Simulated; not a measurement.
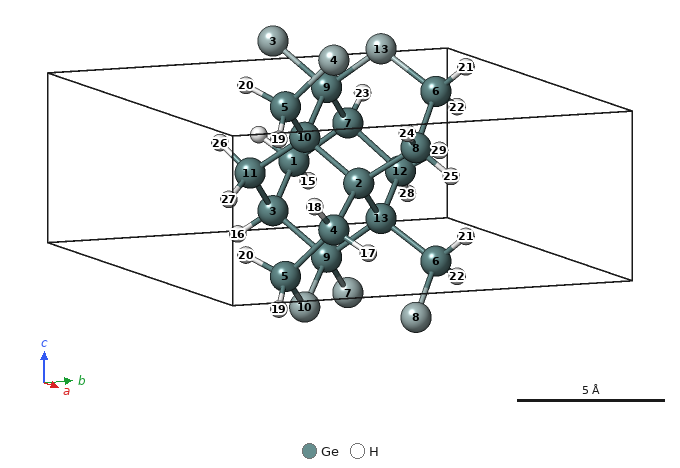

Fig. 1: The structure as given in the input (ball-and-stick view of the cell of the calculation, with the vacuum cut short, seen slightly off an axis; neighbours outside the cell are drawn fainter; atoms are numbered from 1 in the order of the input). An atom can appear more than once, as a periodic image. Near neighbours in the periodic cell (some may lie outside the picture): Ge has 2 Ge at 2.45 to 2.46 Å and 2 H at 1.55 Å; Ge has 4 Ge at 2.46 to 2.48 Å; Ge has 3 Ge at 2.45 to 2.48 Å and 1 H at 1.55 Å; H has 1 Ge at 1.55 Å.

## Ge13H16: single-point calculation

System: Ge13H16 (29 atoms in the cell).
Method: DFT, PBE, plane waves, norm-conserving potentials, no spin polarisation.

The structure derives from an entry of the Crystallography Open Database. Figures and captions count atoms from 1; the log counts them from 0 in places.

### Log
```
Engine: dft, x86_64-unknown-linux-gnu
Pseudopotentials: kind: nc
Pseudopotential: Ge, nc, valence charge 14, recommended cutoff 1061.244064 eV (normal), Ge.nc.paw (PseudoDojo's, or run here from an input of PseudoDojo's; its table is named by hamiltonian.pseudopotentials.accuracy)
Pseudopotential: H, nc, valence charge 1, recommended cutoff 979.609905 eV (normal), H.nc.paw (PseudoDojo's, or run here from an input of PseudoDojo's; its table is named by hamiltonian.pseudopotentials.accuracy)
Functional definition: PBE
  parameter kappa = 0.804
  parameter beta = 0.06672455060314922
  exchange = pbe_x(kappa = kappa, mu = beta*pi^2/3)
  correlation = pbe_c(beta = beta)
Crystal: 29 atoms, lattice volume = 1769.341 Å³
Basis set: ecut = 1061.244064 eV, 139045 PW (Γ), exchange–correlation on 384×360×128 points (8 copies of the dense FFT grid, shifted against one another)
Bands: 128, of which v1, the nominal top of the filled ones, is band 99 counted from 1 (98 counted from 0)
Symmetry: 2 space group operations
Space group: P2 (ITA 3), of the structure as read, at distance tolerance 1.2e-4 Å
k-points: 6 of 10
Non-local potential: Ge, projectors of the file, l = 0: 2, l = 1: 2, l = 2: 2
Non-local potential: H, projectors of the file, l = 0: 2, l = 1: 1
Initial density: superposition of atomic densities (neutral atoms: chi_scale 0, normalization atom)
Initial wavefunctions: pseudopotential atomic-orbital guess
Functional: x = pbe(κ = 0.804, μ = 0.2195149727645171), c = pbe(β = 0.06672455060314922)
SCF iter   1: F=—  HF=-31852.050175 eV  |F-HF|=—  |Δ(HF+E_count)|=         —  Δρ=2.96e-2  dr2=1.36e1  ethr=3.10e-3  ⟨swp⟩=9.7  Hψ=3780  notcnv=0  defer=10
preconditioner: auto → Resta (q_TF=auto, 1.894 Å⁻¹)  ε∞=1.6  [insulator: Δε(μ)=3.275 eV  Ē_g=9.735 eV  σ=0.100 eV  W_gap=1.00  n_scr=206 (ndim 8)  ℏωp=7.3 eV  f_vac=0.678  D(μ)=0.00/eV (n_scr^D=0)  ε∞_Penn≈1.6  vacuum switching on, ρ_ref=6.9e-3 e/Å³]
SCF iter   2: F=—  HF=-31848.541447 eV  |F-HF|=—  |Δ(HF+E_count)|=    3.51e0  Δρ=1.24e-2  dr2=2.87e0  ethr=3.10e-3  ⟨swp⟩=3.0  Hψ=1167  notcnv=0  defer=99
SCF iter   3: F=—  HF=-31847.903110 eV  |F-HF|=—  |Δ(HF+E_count)|=   6.38e-1  Δρ=3.24e-3  dr2=9.92e-1  ethr=1.45e-3  ⟨swp⟩=5.7  Hψ=1108  notcnv=0  defer=51
automatic band count: iteration 3 solves 120 bands in place of 128: the levels show a gap, and the empty bands left out lie too high to hold charge; the band table lists the bands solved (type scf.n_extra_bands for more)
SCF iter   4: F=—  HF=-31847.703115 eV  |F-HF|=—  |Δ(HF+E_count)|=   2.00e-1  Δρ=1.28e-3  dr2=1.71e-2  ethr=5.01e-4  ⟨swp⟩=4.2  Hψ=1118  notcnv=0  defer=48
SCF iter   5: F=—  HF=-31847.708461 eV  |F-HF|=—  |Δ(HF+E_count)|=   5.35e-3  Δρ=3.45e-4  dr2=1.80e-3  ethr=8.61e-6  ⟨swp⟩=2.0  Hψ=876  notcnv=0  defer=48
SCF iter   6: F=—  HF=-31847.709536 eV  |F-HF|=—  |Δ(HF+E_count)|=   1.08e-3  Δρ=8.66e-5  dr2=3.17e-4  ethr=9.10e-7  ⟨swp⟩=2.2  Hψ=948  notcnv=0  defer=48
SCF iter   7: F=—  HF=-31847.709510 eV  |F-HF|=—  |Δ(HF+E_count)|=   2.58e-5  Δρ=3.34e-5  dr2=3.49e-5  ethr=1.60e-7  ⟨swp⟩=2.2  Hψ=894  notcnv=0  defer=48
SCF iter   8: F=—  HF=-31847.710442 eV  |F-HF|=—  |Δ(HF+E_count)|=   9.32e-4  Δρ=1.28e-5  dr2=4.96e-6  ethr=1.76e-8  ⟨swp⟩=2.5  Hψ=1054  notcnv=0  defer=48
SCF iter   9: F=—  HF=-31847.710445 eV  |F-HF|=—  |Δ(HF+E_count)|=   3.12e-6  Δρ=5.22e-6  dr2=1.32e-6  ethr=2.51e-9  ⟨swp⟩=2.0  Hψ=876  notcnv=0  defer=48
SCF iter  10: F=-31847.710446 eV  HF=-31847.710446 eV  |F-HF|=1.07e-7  |Δ(HF+E_count)|=   3.28e-7  Δρ=1.82e-6  dr2=5.47e-8  ethr=5.05e-11  ⟨swp⟩=18.2  Hψ=4623  notcnv=0
SCF 1 converged in 10 iterations: F = -31847.710446 eV  dr2 = 5.47e-8
```

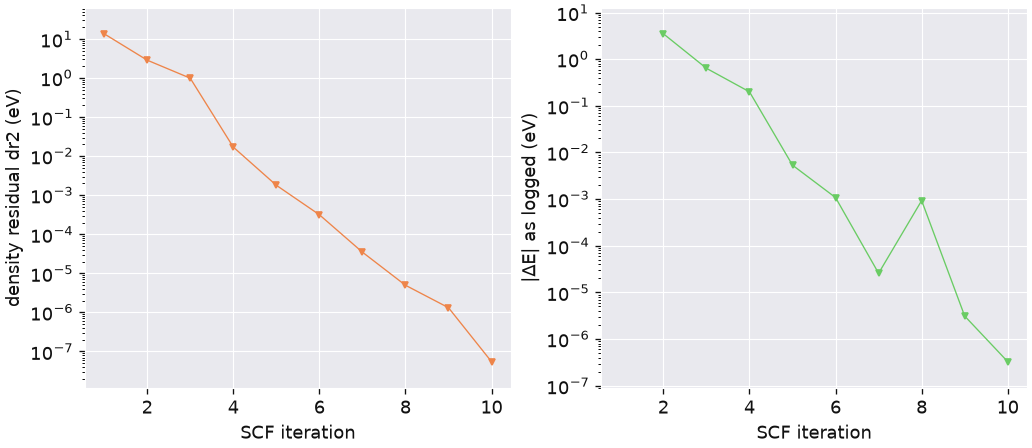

Fig. 2: Convergence of the self-consistent field: density residual dr2 and size of the energy change against the SCF iteration. The residual falls at every step.

```
SCF converged after 10 iterations
the last check of whether an eigenvalue changes by more than its tolerance under the output density was not made (no_room)
Free energy (F): -31847.710446 eV
Harris-Foulkes:  -31847.710446 eV  (|F-HF|=1.07e-7)
Internal energy: -31847.710445 eV  (E = F + TS)
E sigma→0 (E₀):  -31847.710445 eV
Entropy (-TS):   -0.000001 eV (-0.000 meV/atom)
Fermi energy:    -1.706236 eV
--- Per-component energies (eV) ---
  E_band       = -3928.155291
  E_kinetic    = 23944.645861
  E_local      = -110851.446794  (includes V_loc(G=0)·N_el)
  E_nonlocal   = -16708.374850
  E_hartree    = 52511.657715
  E_xc         = -7865.511471
  E_vxc        = -5336.294502  (∫ρ·V_xc dr)
  E_ewald      = 27121.319094
  E_smearing   = -0.000001  (= −TS)
  E_closure    = -0.000000  (closes the sum)
  Σ components = -31847.710446   (vs F -31847.710446, Δ=0.00e0)
--- Forces (eV/Å), atoms counted from 1 ---
  atom   1  Ge    -0.01336881     0.00000000     0.00000000
  atom   2  Ge     0.00265684     0.00000000     0.00000000
  atom   3  Ge    -0.00184137     0.00791155     0.00294245
  atom   4  Ge     0.00852404     0.00734452    -0.00368014
  atom   5  Ge    -0.00684102    -0.01243870     0.00015063
  atom   6  Ge    -0.00684102     0.01243870    -0.00015063
  atom   7  Ge    -0.00184137    -0.00791155    -0.00294245
  atom   8  Ge     0.00852404    -0.00734452     0.00368014
  atom   9  Ge     0.00014712     0.00000000     0.00000000
  atom  10  Ge     0.00328830    -0.00443742     0.00162725
  atom  11  Ge     0.00259496    -0.01266322    -0.00362107
  atom  12  Ge     0.00259496     0.01266322     0.00362107
  atom  13  Ge     0.00328830     0.00443742    -0.00162725
  atom  14  H     -0.00576017    -0.00304908     0.00350827
  atom  15  H     -0.00576017     0.00304908    -0.00350827
  atom  16  H     -0.00499696     0.00208343    -0.00283727
  atom  17  H      0.00270261    -0.00059816     0.00111872
  atom  18  H      0.00048947     0.00175206     0.00079877
  atom  19  H     -0.00050016     0.00078410    -0.00290803
  atom  20  H      0.00372402    -0.00512066    -0.00032618
  atom  21  H     -0.00050016    -0.00078410     0.00290803
  atom  22  H      0.00372402     0.00512066     0.00032618
  atom  23  H     -0.00499696    -0.00208343     0.00283727
  atom  24  H      0.00270261     0.00059816    -0.00111872
  atom  25  H      0.00048947    -0.00175206    -0.00079877
  atom  26  H      0.00144356    -0.00070034     0.00219078
  atom  27  H      0.00242153    -0.00228418    -0.00062758
  atom  28  H      0.00144356     0.00070034    -0.00219078
  atom  29  H      0.00242153     0.00228418     0.00062758
  max |Σ_I F_I| component: 6.72e-5 eV/Å
--- Stress (GPa, compression-positive) ---
        0.018226       0.000000       0.000000
        0.000000       0.013803       0.002834
        0.000000       0.002834       0.020429
  P = ⅓ Tr σ = 0.0175 GPa (0.175 kbar)
--- Band table (eV; the first three rows and the last of 6) ---
  k-point 0: bands = ["-26.5786", "-26.5748", "-26.5638", "-26.5574", "-26.5516", "-26.5350", "-26.5301", "-26.5251", "-26.5231", "-26.5183", "-26.4995", "-26.4987", "-26.4918", "-26.4850", "-26.4811", "-26.4640", "-26.4536", "-26.4488", "-26.4452", "-26.4395", "-26.4368", "-26.4213", "-26.4202", "-26.4178", "-26.4128", "-26.4064", "-26.4049", "-26.4033", "-26.3999", "-26.3970", "-26.3914", "-26.3858", "-26.3789", "-26.3738", "-26.3688", "-26.3663", "-26.3613", "-26.3592", "-26.3497", "-26.3491", "-26.3369", "-26.3366", "-26.3315", "-26.3225", "-26.3219", "-26.3152", "-26.3148", "-26.3147", "-26.3061", "-26.3036", "-26.2950", "-26.2926", "-26.2886", "-26.2871", "-26.2817", "-26.2810", "-26.2729", "-26.2724", "-26.2653", "-26.2635", "-26.2471", "-26.2395", "-26.2308", "-26.2230", "-26.2211", "-13.6133", "-12.8282", "-12.6037", "-11.9798", "-11.6719", "-11.0887", "-10.9401", "-10.8545", "-10.3495", "-10.1527", "-9.3193", "-8.9299", "-7.2478", "-6.4945", "-6.3835", "-6.3009", "-6.1883", "-6.1590", "-5.9924", "-5.8663", "-5.7972", "-5.6204", "-5.3421", "-5.3166", "-4.9718", "-4.7958", "-4.6587", "-4.5701", "-4.5232", "-4.3444", "-3.9159", "-3.4526", "-3.3992", "-3.3127", "0.0107", "0.1489", "0.3002", "0.4099", "0.4495", "0.5501", "0.5894", "0.9519", "1.0575", "1.1880", "1.3267", "1.4737", "1.5728", "1.7524", "1.9319", "2.0007", "2.1954", "2.2038", "2.3625", "2.4789", "2.5733"]
  k-point 1: bands = ["-26.5785", "-26.5745", "-26.5638", "-26.5578", "-26.5513", "-26.5348", "-26.5301", "-26.5248", "-26.5236", "-26.5188", "-26.4993", "-26.4982", "-26.4918", "-26.4847", "-26.4829", "-26.4614", "-26.4543", "-26.4488", "-26.4463", "-26.4425", "-26.4347", "-26.4241", "-26.4194", "-26.4164", "-26.4114", "-26.4089", "-26.4039", "-26.4021", "-26.3997", "-26.3967", "-26.3908", "-26.3869", "-26.3806", "-26.3739", "-26.3702", "-26.3643", "-26.3609", "-26.3581", "-26.3493", "-26.3470", "-26.3402", "-26.3357", "-26.3304", "-26.3229", "-26.3208", "-26.3198", "-26.3144", "-26.3109", "-26.3056", "-26.3038", "-26.2955", "-26.2940", "-26.2909", "-26.2868", "-26.2820", "-26.2788", "-26.2729", "-26.2712", "-26.2659", "-26.2630", "-26.2472", "-26.2398", "-26.2309", "-26.2237", "-26.2210", "-13.5806", "-12.8077", "-12.5818", "-11.9970", "-11.6762", "-11.2727", "-11.1067", "-10.6627", "-10.2447", "-10.1265", "-9.3212", "-8.9592", "-7.3338", "-6.5510", "-6.4351", "-6.3152", "-6.1882", "-6.0758", "-6.0026", "-5.8463", "-5.7456", "-5.6591", "-5.3642", "-5.2769", "-4.9711", "-4.7806", "-4.6163", "-4.5733", "-4.4249", "-4.3181", "-3.9486", "-3.4857", "-3.4101", "-3.3213", "0.0626", "0.2030", "0.3237", "0.3433", "0.3486", "0.5496", "0.7044", "0.7714", "1.1592", "1.3050", "1.4115", "1.5058", "1.6294", "1.7989", "1.9572", "2.0315", "2.1811", "2.2554", "2.4097", "2.4684", "2.6121"]
  k-point 2: bands = ["-26.5782", "-26.5738", "-26.5635", "-26.5585", "-26.5504", "-26.5349", "-26.5303", "-26.5256", "-26.5236", "-26.5193", "-26.4997", "-26.4966", "-26.4923", "-26.4845", "-26.4833", "-26.4587", "-26.4555", "-26.4507", "-26.4482", "-26.4441", "-26.4332", "-26.4270", "-26.4191", "-26.4162", "-26.4107", "-26.4080", "-26.4034", "-26.4015", "-26.3997", "-26.3948", "-26.3906", "-26.3879", "-26.3827", "-26.3756", "-26.3727", "-26.3602", "-26.3584", "-26.3563", "-26.3499", "-26.3434", "-26.3416", "-26.3355", "-26.3299", "-26.3230", "-26.3229", "-26.3196", "-26.3143", "-26.3096", "-26.3059", "-26.3027", "-26.2985", "-26.2951", "-26.2930", "-26.2870", "-26.2805", "-26.2780", "-26.2726", "-26.2707", "-26.2648", "-26.2617", "-26.2475", "-26.2407", "-26.2312", "-26.2253", "-26.2210", "-13.4832", "-12.7488", "-12.5179", "-12.0474", "-11.7515", "-11.6164", "-11.1499", "-10.6191", "-10.0845", "-9.9798", "-9.3179", "-9.0203", "-7.5433", "-6.5966", "-6.5825", "-6.3849", "-6.1987", "-6.0794", "-5.8784", "-5.7716", "-5.7250", "-5.6443", "-5.3821", "-5.2503", "-4.9409", "-4.7659", "-4.4658", "-4.4581", "-4.3250", "-4.2493", "-4.0217", "-3.5595", "-3.4397", "-3.3630", "0.1126", "0.1304", "0.2091", "0.3622", "0.4295", "0.6489", "0.6732", "0.9291", "1.2625", "1.2856", "1.6044", "1.6602", "1.7270", "1.9467", "2.0611", "2.1315", "2.2293", "2.3463", "2.4697", "2.5552", "2.6970"]
  k-point 5: bands = ["-26.5775", "-26.5722", "-26.5621", "-26.5591", "-26.5471", "-26.5391", "-26.5314", "-26.5307", "-26.5231", "-26.5152", "-26.5003", "-26.4979", "-26.4891", "-26.4838", "-26.4715", "-26.4676", "-26.4656", "-26.4564", "-26.4492", "-26.4408", "-26.4327", "-26.4229", "-26.4167", "-26.4155", "-26.4136", "-26.4112", "-26.4083", "-26.4001", "-26.3997", "-26.3953", "-26.3923", "-26.3879", "-26.3787", "-26.3733", "-26.3656", "-26.3647", "-26.3579", "-26.3527", "-26.3454", "-26.3446", "-26.3381", "-26.3337", "-26.3271", "-26.3258", "-26.3232", "-26.3196", "-26.3152", "-26.3120", "-26.3071", "-26.3007", "-26.2987", "-26.2975", "-26.2955", "-26.2885", "-26.2875", "-26.2742", "-26.2716", "-26.2661", "-26.2633", "-26.2549", "-26.2481", "-26.2447", "-26.2320", "-26.2296", "-26.2218", "-12.8992", "-12.7538", "-12.4658", "-12.2767", "-12.2135", "-11.9049", "-11.2055", "-10.6195", "-9.8679", "-9.6401", "-9.6181", "-8.4449", "-8.4090", "-6.8758", "-6.6988", "-6.3750", "-6.3285", "-6.1200", "-5.9327", "-5.9023", "-5.5361", "-5.3790", "-5.3007", "-5.2067", "-4.8278", "-4.5610", "-4.2359", "-4.2119", "-4.1653", "-4.1102", "-3.7823", "-3.7278", "-3.6475", "-3.6435", "-0.1192", "-0.0203", "0.1574", "0.1818", "0.8634", "0.9334", "1.0737", "1.2959", "1.5984", "1.6711", "1.9342", "2.0755", "2.1137", "2.1436", "2.3636", "2.3890", "2.4950", "2.6789", "2.7004", "2.7978", "2.8730"]
```

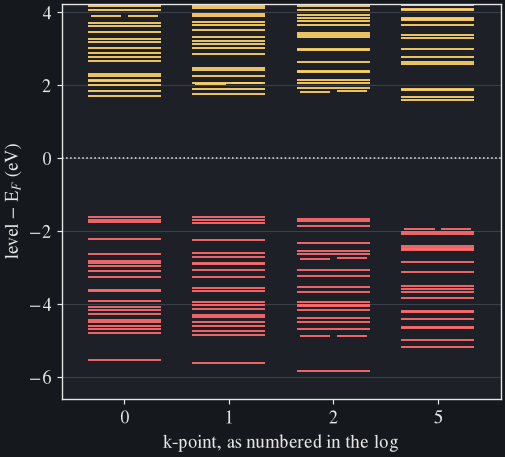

Fig. 3: Kohn–Sham levels near the Fermi level (dotted) at the few k-points that the log prints; levels within 0.02 eV of each other stand side by side. Among these points the highest filled and lowest empty levels are 3.19 eV apart, which is the gap on the mesh.

This output came from the following input.

### Input file
```yaml
crystal:
  lattice:
    - [18.0, 0.0, 0.0]
    - [0.0, 16.8, 0.0]
    - [0.0, 0.0, 5.8509956897]
  atoms:
    - { symbol: Ge, position: [0.304479985, 0.5, 0.5] }
    - { symbol: Ge, position: [0.6165866136, 0.5, 0.5] }
    - { symbol: Ge, position: [0.3835050864, 0.4173538181, 0.2549582411] }
    - { symbol: Ge, position: [0.6947682649, 0.4092200268, 0.2727827827] }
    - { symbol: Ge, position: [0.6260159255, 0.333912662, -0.0176269342] }
    - { symbol: Ge, position: [0.6260159255, 0.666087338, 0.0176269342] }
    - { symbol: Ge, position: [0.3835050864, 0.5826461819, 0.7450417589] }
    - { symbol: Ge, position: [0.6947682649, 0.5907799732, 0.7272172173] }
    - { symbol: Ge, position: [0.4616335683, 0.5, 0.0] }
    - { symbol: Ge, position: [0.5402358279, 0.4157021675, 0.7532331577] }
    - { symbol: Ge, position: [0.4553124994, 0.3340199694, 0.5210608146] }
    - { symbol: Ge, position: [0.4553124994, 0.6659800306, 0.4789391854] }
    - { symbol: Ge, position: [0.5402358279, 0.5842978325, 0.2467668423] }
    - { symbol: H, position: [0.253791985, 0.4453326935, 0.6446942312] }
    - { symbol: H, position: [0.253791985, 0.5546673065, 0.3553057688] }
    - { symbol: H, position: [0.333722628, 0.3621466176, 0.1066713312] }
    - { symbol: H, position: [0.7571243201, 0.4569930041, 0.1537551664] }
    - { symbol: H, position: [0.7329300943, 0.3493741409, 0.4361757071] }
    - { symbol: H, position: [0.6824874884, 0.2933868629, 0.8202804434] }
    - { symbol: H, position: [0.5816970547, 0.2668755053, 0.1012306637] }
    - { symbol: H, position: [0.6824874884, 0.7066131371, 0.1797195566] }
    - { symbol: H, position: [0.5816970547, 0.7331244947, 0.8987693363] }
    - { symbol: H, position: [0.333722628, 0.6378533824, 0.8933286688] }
    - { symbol: H, position: [0.7571243201, 0.5430069959, 0.8462448336] }
    - { symbol: H, position: [0.7329300943, 0.6506258591, 0.5638242929] }
    - { symbol: H, position: [0.3992121367, 0.2929463015, 0.6837455665] }
    - { symbol: H, position: [0.4979173874, 0.2674134808, 0.394424566] }
    - { symbol: H, position: [0.3992121367, 0.7070536985, 0.3162544335] }
    - { symbol: H, position: [0.4979173874, 0.7325865192, 0.605575434] }
kpoints:
  mp_grid: { grid: [1, 1, 10] }
hamiltonian:
  xc: pbe
  pseudopotentials: { kind: nc, accuracy: standard }
scf:
  occupations: { method: fermi_dirac, width: 0.1 }
output:
  forces: true
  eigenvalues: true
  stress: true
```

Command:
```bash
dft run input.yaml --threads 4 --pin off --max-ram 11264MiB --backend cpu --events-out ev --progress --plain --runs-dir out
```

### Summary

| quantity | value |
| --- | --- |
| outcome | converged |
| electrons treated | 198 |
| free energy | −31847.7104 eV |
| Fermi energy | −1.706 eV |
| gap on the k-point mesh | 3.19 eV |
| largest force (length of the vector) | 0.014 eV/Å |
| hardware | 4 threads of Intel Xeon @ 2.50GHz (Skylake/Cascade Lake), 32 GiB of memory available, shared host |
| wall time | 3.2 min (CPU time 12 min) |
| peak memory | 8.8 GiB |

Settings chosen away from the usual ones: hamiltonian.pseudopotentials set to {"kind": "nc", "accuracy": "standard"}; scf.occupations.method set to fermi_dirac (from gaussian); scf.occupations.width set to 0.1 (from 0.05); basis.ecutwfc removed.
